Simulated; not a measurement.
**LiS (doublet): correlated methods under varied settings**

What do other methods and options give for LiS (doublet) at this geometry, and how long do they take?

Method: the settings change from run to run; program: unnamed code, Gaussian basis.

35 further runs of the same task are left out: 13 for a known fault of the program, 9 that didn't finish, 13 set aside as unsound or not needed.

**1. What is computed**

The geometry is a PBE0/def2-TZVPD stationary point (not a proven minimum) of the parent state, kept for this charge and spin.

2 atoms, charge 0, spin multiplicity 2.

Atoms are counted from 1 here; the program's logs count them from 0.

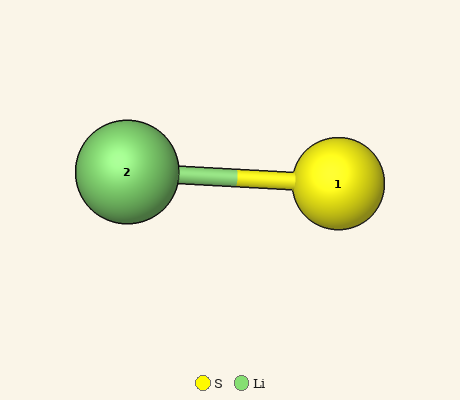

The structure; sulfur yellow, lithium green; atoms are numbered from 1 in the order of the file.

**2. CASCI(3,4)/6-31G***

in.yaml reads:

```yaml
crystal:
  periodic: [false, false, false]
  atoms:
    - {symbol: S, position_ang: [0.000000, 0.000000, 0.000000]}
    - {symbol: Li, position_ang: [0.000000, 0.000000, 2.269100]}
basis:
  gaussian: {orbitals: "6-31G*"}
magnetization: {spin_polarized: false, initial_magnetization: 1}
correlation: {active_space: {window: {electrons: 3, orbitals: 4}, fixed_orbitals: true, states: [{multiplicity: 2, weights: [0.5, 0.5, 1]}]}}
```

On the command line:

```console
> dft run in.yaml --threads 1 --pin off --events-out ev --progress --plain --max-ram 2393MiB
```

Log:

```text
Functional definition: HF
  name "HF"
  cite "Fock, Z. Phys. 61, 126 (1930) doi:10.1007/BF01340294"
  parent pbe
  exchange = exact_x
  correlation = 0
538 factors; integrals over basis functions are off by at most 2.0e-7 eV
mean field evaluation 1: about -11019.4583 eV, gradient 9.9e0 eV
mean field evaluation 2: about -11019.4772 eV, gradient 1.0e1 eV
mean field evaluation 4: about -11019.9088 eV, gradient 6.3e-1 eV
mean field evaluation 8: about -11019.9129 eV, gradient 1.5e-3 eV
mean field evaluation 16: about -11019.9129 eV, gradient 1.4e-4 eV
mean field evaluation 32: about -11019.2261 eV, gradient 4.9e-1 eV
mean field -11019.91285421 eV, -404.9743278271 hartree, gradient 1.1e-6 eV, S^2 0.750000; 9 other end points of the search recorded, 0 dependent functions left out
reference -11019.91285421 eV, -404.9743278271 hartree; 10, 9 occupied and 24, 25 virtual orbitals, 538 factors
state -11019.91377441 eV, -404.9743616439 hartree
state -11019.86380785 eV, -404.9725254064 hartree
state -11016.09166354 eV, -404.8339016600 hartree
Total energy: -11017.99022733 eV, -404.9036725925 hartree
```

Wall time 3 s (1 thread of Intel Xeon at 2.50GHz, shared host).

From the report: 6 determinants; active occupations (of the averaged states) 1.25, 1.25, 0.50, 0.00.

**3. HF/def2-TZVP**

in.yaml reads:

```yaml
crystal:
  periodic: [false, false, false]
  atoms:
    - {symbol: S, position_ang: [0.000000, 0.000000, 0.000000]}
    - {symbol: Li, position_ang: [0.000000, 0.000000, 2.269100]}
basis:
  gaussian: {orbitals: def2-TZVP}
magnetization: {spin_polarized: true, initial_magnetization: 1}
hamiltonian: {xc: hf}
accuracy: high
output: {orbitals: {seedname: orbitals}}
```

The command is unchanged.

Log:

```text
Functional definition: HF
  name "HF"
  cite "Fock, Z. Phys. 61, 126 (1930) doi:10.1007/BF01340294"
  parent pbe
  exchange = exact_x
  correlation = 0
716 factors; integrals over basis functions are off by at most 4.1e-9 eV
mean field evaluation 1: about -11020.1791 eV, gradient 9.1e0 eV
mean field evaluation 2: about -11020.1808 eV, gradient 9.1e0 eV
mean field evaluation 4: about -11020.7706 eV, gradient 9.6e-1 eV
mean field evaluation 8: about -11020.7816 eV, gradient 1.1e-3 eV
mean field evaluation 16: about -11020.2159 eV, gradient 5.1e0 eV
mean field evaluation 32: about -11018.1902 eV, gradient 4.0e0 eV
mean field evaluation 64: about -11015.0063 eV, gradient 1.3e1 eV
mean field evaluation 96: about -11020.1792 eV, gradient 9.1e0 eV
mean field -11020.78165032 eV, -405.0062554951 hartree, gradient 1.5e-8 eV, S^2 0.761350; 4 other end points of the search recorded, 0 dependent functions left out
reference -11020.78165032 eV, -405.0062554951 hartree; 10, 9 occupied and 41, 42 virtual orbitals, 716 factors
Total energy: -11020.78165032 eV, -405.0062554951 hartree
```

Run time: 6.5 s. Hardware: 1 thread of Intel Xeon at 2.50GHz, shared host.

From the report: ⟨S²⟩ of the determinant 0.761 (pure doublet: 0.75).

**4. NEVPT4(SD)(1,7)/cc-pVDZ**

in.yaml reads:

```yaml
crystal:
  periodic: [false, false, false]
  atoms:
    - {symbol: S, position_ang: [0.000000, 0.000000, 0.000000]}
    - {symbol: Li, position_ang: [0.000000, 0.000000, 2.269100]}
basis:
  gaussian: {orbitals: cc-pVDZ}
magnetization: {spin_polarized: false, initial_magnetization: 1}
correlation: {method: fic_nevpt4_sd, electrons: outside_noble_gas, active_space: {window: {electrons: 1, orbitals: 7}}}
```

Same command.

Log, shortened:

```text
Functional definition: HF
  name "HF"
  cite "Fock, Z. Phys. 61, 126 (1930) doi:10.1007/BF01340294"
  parent pbe
[...]
322 factors; integrals over basis functions are off by at most 3.1e-4 eV
[...]
mean field -11020.51259129 eV, -404.9963677581 hartree, gradient 2.4e-6 eV, S^2 0.750000; 9 other end points of the search recorded, 0 dependent functions left out
reference -11020.51259129 eV, -404.9963677581 hartree; 10, 9 occupied and 22, 23 virtual orbitals, 322 factors
state -11020.51259129 eV, -404.9963677581 hartree
state -11020.51259129 eV, -404.9963677581 hartree; corrected -11024.16733013 eV, -405.1306769332 hartree
WARN: 6 active orbitals are nearly empty or full. The corrections depend on them more than the energy does, and are more stable in an active space without them
Total energy: -11024.16733013 eV, -405.1306769332 hartree
```

Run time: 7 s. Hardware: 1 thread of Intel Xeon at 2.50GHz, shared host.

From the report: 3 determinants; active occupations 1.00, 0.00, 0.00, 0.00, 0.00, 0.00, 0.00. The report marks this result as in doubt.

**5. CASCI(7,6)/6-31G**

in.yaml reads:

```yaml
crystal:
  periodic: [false, false, false]
  atoms:
    - {symbol: S, position_ang: [0.000000, 0.000000, 0.000000]}
    - {symbol: Li, position_ang: [0.000000, 0.000000, 2.269100]}
basis:
  gaussian: {orbitals: 6-31G}
magnetization: {spin_polarized: false, initial_magnetization: 1}
correlation: {active_space: {window: {electrons: 7, orbitals: 6}, fixed_orbitals: true}}
accuracy: high
output: {forces: true}
```

Launched as before.

Log, shortened:

```text
Functional definition: HF
  name "HF"
  cite "Fock, Z. Phys. 61, 126 (1930) doi:10.1007/BF01340294"
  parent pbe
[...]
434 factors; integrals over basis functions are off by at most 3.3e-9 eV
[...]
mean field -11019.68577814 eV, -404.9659829353 hartree, gradient 8.6e-9 eV, S^2 0.750000; 9 other end points of the search recorded, 0 dependent functions left out
reference -11019.68577814 eV, -404.9659829353 hartree; 10, 9 occupied and 12, 13 virtual orbitals, 434 factors
state -11019.69940837 eV, -404.9664838370 hartree
[...]
Total energy: -11019.69940837 eV, -404.9664838370 hartree
Atom 0 at     0.000000     0.000000     0.000000 Å, force    -0.000000     0.000000     0.157004 eV/Å
Atom 1 at     0.000000     0.000000     2.269100 Å, force     0.000000    -0.000000    -0.157004 eV/Å
Dipole moment:     0.000000     0.000000     1.721951 e Å
```

Run time: 3.5 s. Hardware: 1 thread of Intel Xeon at 2.50GHz, shared host.

From the report: 74 determinants; active occupations 2.00, 2.00, 2.00, 1.00, 0.00, 0.00.

**6. CCSD(T) on UHF/def2-SVP**

in.yaml reads:

```yaml
crystal:
  periodic: [false, false, false]
  atoms:
    - {symbol: S, position_ang: [0.000000, 0.000000, 0.000000]}
    - {symbol: Li, position_ang: [0.000000, 0.000000, 2.269100]}
basis:
  gaussian: {orbitals: def2-SVP}
magnetization: {spin_polarized: true, initial_magnetization: 1}
correlation: {method: ccsd_t, electrons: outside_noble_gas}
```

The command is unchanged.

Log, shortened:

```text
Functional definition: HF
  name "HF"
  cite "Fock, Z. Phys. 61, 126 (1930) doi:10.1007/BF01340294"
  parent pbe
[...]
287 factors; integrals over basis functions are off by at most 5.0e-4 eV
[...]
mean field -11016.86209958 eV, -404.8622146624 hartree, gradient 1.9e-6 eV, S^2 0.756931; 15 other end points of the search recorded, 0 dependent functions left out
determinant -11016.86209958 eV, -404.8622146624 hartree, with singles and doubles -11020.15488330 eV, -404.9832222322 hartree
determinant -11016.05756824 eV, -404.8326486808 hartree, with singles and doubles -11019.38294330 eV, -404.9548539601 hartree
determinant -11014.71835460 eV, -404.7834334874 hartree, with singles and doubles -11017.53718785 eV, -404.8870236986 hartree
determinant -11014.18829562 eV, -404.7639541790 hartree, with singles and doubles -11017.07110738 eV, -404.8698955574 hartree
determinant -11013.95062248 eV, -404.7552198524 hartree, with singles and doubles -11016.87152792 eV, -404.8625611473 hartree
determinant -11013.60678849 eV, -404.7425841862 hartree, with singles and doubles -11016.46656786 eV, -404.8476791395 hartree
determinant -11013.46663980 eV, -404.7374338169 hartree, with singles and doubles -11016.35230512 eV, -404.8434800615 hartree
6 core orbitals not correlated: weight in the atoms' cores, before any rotation towards them, 1.000 or more for the frozen orbitals, at most 0.000 for the correlated occupied ones
reference -11016.86209958 eV, -404.8622146624 hartree; 4, 3 occupied and 17, 18 virtual orbitals, 287 factors
second order -2.83423063 eV of doubles, -0.00000000 eV of singles
cycle   1  -3.29279320 eV  change   -9.5e-6 eV  update   6.3e-4
[...]
cycle   8  -3.29289628 eV  change    2.8e-6 eV  update   1.4e-6
perturbative correction -0.06214304 eV, -0.0022837146 hartree
Total energy: -11020.21713890 eV, -404.9855100831 hartree
```

Wall time 15 s (1 thread of Intel Xeon at 2.50GHz, shared host).

From the report: ⟨S²⟩ of the determinant 0.757 (pure doublet: 0.75); correlation -3.3550 eV; T1 0.013; largest double amplitude 0.03.

**7. MP2 on UHF/6-31G***

in.yaml reads:

```yaml
crystal:
  periodic: [false, false, false]
  atoms:
    - {symbol: S, position_ang: [0.000000, 0.000000, 0.000000]}
    - {symbol: Li, position_ang: [0.000000, 0.000000, 2.269100]}
basis:
  gaussian: {orbitals: "6-31G*", fitting: {mean_field: def2-universal-jkfit}, point_charges: [{charge: -1.00, position_ang: [2.765, 0.012, 0.168]}]}
magnetization: {spin_polarized: true, initial_magnetization: 1}
correlation: {method: mp2, electrons: outside_noble_gas}
output: {forces: true}
```

The command is unchanged.

Log, shortened:

```text
Functional definition: HF
  name "HF"
  cite "Fock, Z. Phys. 61, 126 (1930) doi:10.1007/BF01340294"
  parent pbe
[...]
179 factors; integrals over basis functions are off by at most 2.9e-1 eV
[...]
mean field -11019.79679359 eV, -404.9700626780 hartree, gradient 2.3e-6 eV, S^2 0.760229; 12 other end points of the search recorded, 0 dependent functions left out
6 core orbitals not correlated: weight in the atoms' cores, before any rotation towards them, 1.000 or more for the frozen orbitals, at most 0.000 for the correlated occupied ones
reference -11019.79679359 eV, -404.9700626780 hartree; 4, 3 occupied and 24, 25 virtual orbitals, 179 factors
second order -2.87499741 eV of doubles, -0.00000000 eV of singles
[...]
Total energy: -11022.67179101 eV, -405.0757168842 hartree
Atom 0 at     0.000000     0.000000     0.000000 Å, force    -0.344646    -0.001496     0.573902 eV/Å
Atom 1 at     0.000000     0.000000     2.269100 Å, force     0.481523     0.002090    -0.960747 eV/Å
Dipole moment:     0.331023     0.001437     1.335267 e Å
```

Run time: 6 s. Hardware: 1 thread of Intel Xeon at 2.50GHz, shared host.

From the report: ⟨S²⟩ of the determinant 0.760 (pure doublet: 0.75).

**8. CCSD(T) on UHF/aug-cc-pVDZ**

in.yaml reads:

```yaml
crystal:
  periodic: [false, false, false]
  atoms:
    - {symbol: S, position_ang: [0.000000, 0.000000, 0.000000]}
    - {symbol: Li, position_ang: [0.000000, 0.000000, 2.269100]}
basis:
  gaussian: {orbitals: aug-cc-pVDZ}
magnetization: {spin_polarized: true, initial_magnetization: 1}
correlation: {method: ccsd_t, electrons: all, diis_vectors: 1}
scf: {omitted_lower_state_checks: [cluster_reference]}
```

Launched as before.

Log, shortened:

```text
Functional definition: HF
  name "HF"
  cite "Fock, Z. Phys. 61, 126 (1930) doi:10.1007/BF01340294"
  parent pbe
[...]
478 factors; integrals over basis functions are off by at most 6.2e-4 eV
[...]
mean field -11020.72900644 eV, -405.0043208681 hartree, gradient 1.0e-6 eV, S^2 0.759484; 9 other end points of the search recorded, 0 dependent functions left out
reference -11020.72900644 eV, -405.0043208681 hartree; 10, 9 occupied and 40, 41 virtual orbitals, 478 factors
second order -3.52655489 eV of doubles, -0.00000000 eV of singles
cycle   1  -3.87798388 eV  change   -3.5e-1 eV  update   4.6e-2
[...]
cycle  16  -3.99753764 eV  change   -4.8e-6 eV  update   2.2e-5
perturbative correction -0.10967034 eV, -0.0040303107 hartree
Total energy: -11024.83621441 eV, -405.1552579773 hartree
Checks for a lower state left out: cluster_reference
```

It took 14 s on 1 thread of Intel Xeon at 2.50GHz, shared host.

From the report: ⟨S²⟩ of the determinant 0.759 (pure doublet: 0.75); correlation -4.1072 eV; T1 0.008; largest double amplitude 0.03.

**9. MRCISD+Q(relaxed)(3,4)/def2-mTZVP**

in.yaml reads:

```yaml
crystal:
  periodic: [false, false, false]
  atoms:
    - {symbol: S, position_ang: [0.000000, 0.000000, 0.000000]}
    - {symbol: Li, position_ang: [0.000000, 0.000000, 2.269100]}
basis:
  gaussian: {orbitals: def2-mTZVP, point_charges: [{charge: -0.50, position_ang: [4.970, 0.900, 0.150]}]}
magnetization: {spin_polarized: false, initial_magnetization: 1}
correlation: {method: fic_mrcisd_q_relaxed, electrons: valence, active_space: {window: {electrons: 3, orbitals: 4}, states: [{multiplicity: 2, weights: [1, 0.5]}]}}
scf: {lower_state_search: full}
```

Launched as before.

Log, shortened:

```text
Functional definition: HF
  name "HF"
  cite "Fock, Z. Phys. 61, 126 (1930) doi:10.1007/BF01340294"
  parent pbe
[...]
427 factors; integrals over basis functions are off by at most 2.3e-7 eV
[...]
mean field -11020.45723291 eV, -404.9943333753 hartree, gradient 2.2e-6 eV, S^2 0.750000; 12 other end points of the search recorded, 0 dependent functions left out
reference -11020.45723291 eV, -404.9943333753 hartree; 10, 9 occupied and 20, 21 virtual orbitals, 427 factors
state -11020.77084413 eV, -405.0058583750 hartree
state -11020.62767749 eV, -405.0005970981 hartree
contracted CI cycle   1: correlation -0.00000000 eV, -0.0000000000 hartree, residual 1.95e1 eV
contracted CI cycle   2: correlation -3.40611044 eV, -0.1251722500 hartree, residual 2.30e0 eV
contracted CI cycle   3: correlation -3.48599648 eV, -0.1281080079 hartree, residual 6.06e-1 eV
[...]
contracted CI cycle   5: correlation -3.58844254 eV, -0.1318728310 hartree, residual 1.11e-1 eV
contracted CI cycle   6: correlation -3.58866564 eV, -0.1318810298 hartree, residual 4.19e-2 eV
contracted CI cycle   7: correlation -3.58869786 eV, -0.1318822137 hartree, residual 1.60e-2 eV
contracted CI cycle   8: correlation -3.58870185 eV, -0.1318823606 hartree, residual 5.44e-3 eV
contracted CI cycle   9: correlation -3.58870238 eV, -0.1318823799 hartree, residual 2.63e-3 eV
contracted CI cycle  10: correlation -3.58870250 eV, -0.1318823844 hartree, residual 1.23e-3 eV
state -11020.62838404 eV, -405.0006230632 hartree; corrected -11024.43381993 eV, -405.1404702529 hartree
state -11020.69668368 eV, -405.0031330288 hartree; corrected -11024.48873459 eV, -405.1424883292 hartree
state -11020.62838404 eV, -405.0006230632 hartree; corrected -11024.43381993 eV, -405.1404702529 hartree
WARN: the results are in doubt because another end's mean lies 0.049 eV lower, and its corrected mean 0.008 eV higher
Total energy: -11024.47042970 eV, -405.1418156371 hartree
In doubt: another end's mean lies 0.049 eV lower, and its corrected mean 0.008 eV higher
```

It took 11 s on 1 thread of Intel Xeon at 2.50GHz, shared host.

From the report: 24 determinants; active occupations (of the averaged states) 1.66, 1.33, 0.01, 0.01. The program marks this result as in doubt; its last lines say why.

**10. HF/def2-mTZVP**

in.yaml reads:

```yaml
crystal:
  periodic: [false, false, false]
  atoms:
    - {symbol: S, position_ang: [0.000000, 0.000000, 0.000000]}
    - {symbol: Li, position_ang: [0.000000, 0.000000, 2.269100]}
basis:
  gaussian: {orbitals: def2-mTZVP}
magnetization: {spin_polarized: false, initial_magnetization: 1}
hamiltonian: {xc: hf}
accuracy: high
output: {forces: true, orbitals: {seedname: orbitals}}
```

Same command.

Log, shortened:

```text
Functional definition: HF
  name "HF"
  cite "Fock, Z. Phys. 61, 126 (1930) doi:10.1007/BF01340294"
  parent pbe
[...]
466 factors; integrals over basis functions are off by at most 3.5e-9 eV
[...]
mean field -11020.51655356 eV, -404.9965133690 hartree, gradient 3.8e-8 eV, S^2 0.750000; 4 other end points of the search recorded, 0 dependent functions left out
[...]
reference -11020.51655356 eV, -404.9965133690 hartree; 10, 9 occupied and 20, 21 virtual orbitals, 466 factors
Total energy: -11020.51655356 eV, -404.9965133690 hartree
Atom 0 at     0.000000     0.000000     0.000000 Å, force    -0.000000     0.000000     0.470544 eV/Å
Atom 1 at     0.000000     0.000000     2.269100 Å, force     0.000000    -0.000000    -0.470544 eV/Å
Dipole moment:    -0.000000     0.000000     1.678024 e Å
```

It took 2.8 s on 1 thread of Intel Xeon at 2.50GHz, shared host.

**11. The runs in one table**

 † marks a result that the program doubts.

| level | correlated | functions | energy (eV) | time |
| --- | --- | --- | --- | --- |
| CASCI(3,4)/6-31G* (mean of several states) |  | 34 | -11017.9902 | 3 s |
| HF/def2-TZVP |  | 51 | -11020.7817 | 6.5 s |
| NEVPT4(SD)(1,7)/cc-pVDZ † | outside noble gas | 32 | -11024.1673 | 7 s |
| CASCI(7,6)/6-31G |  | 22 | -11019.6994 | 3.5 s |
| CCSD(T) on UHF/def2-SVP | outside noble gas | 27 | -11020.2171 | 15 s |
| MP2 on UHF/6-31G* (beside a point charge) | outside noble gas | 34 | -11022.6718 | 6 s |
| CCSD(T) on UHF/aug-cc-pVDZ | all | 50 | -11024.8362 | 14 s |
| MRCISD+Q(relaxed)(3,4)/def2-mTZVP (mean of several states, beside a point charge) † | valence | 30 | -11024.4704 | 11 s |
| HF/def2-mTZVP |  | 30 | -11020.5166 | 2.8 s |

**12. Outcome**

```
quantity                          value
    runs                              9
quickest           HF/def2-mTZVP, 2.8 s
 slowest  CCSD(T) on UHF/def2-SVP, 15 s
```

**Reading.** Total energies in different bases, with other cores or another treatment of relativity can't be set against each other. CCSD(T) on UHF/def2-SVP took 5 times as long as HF/def2-mTZVP; the jobs differ in more than the method.
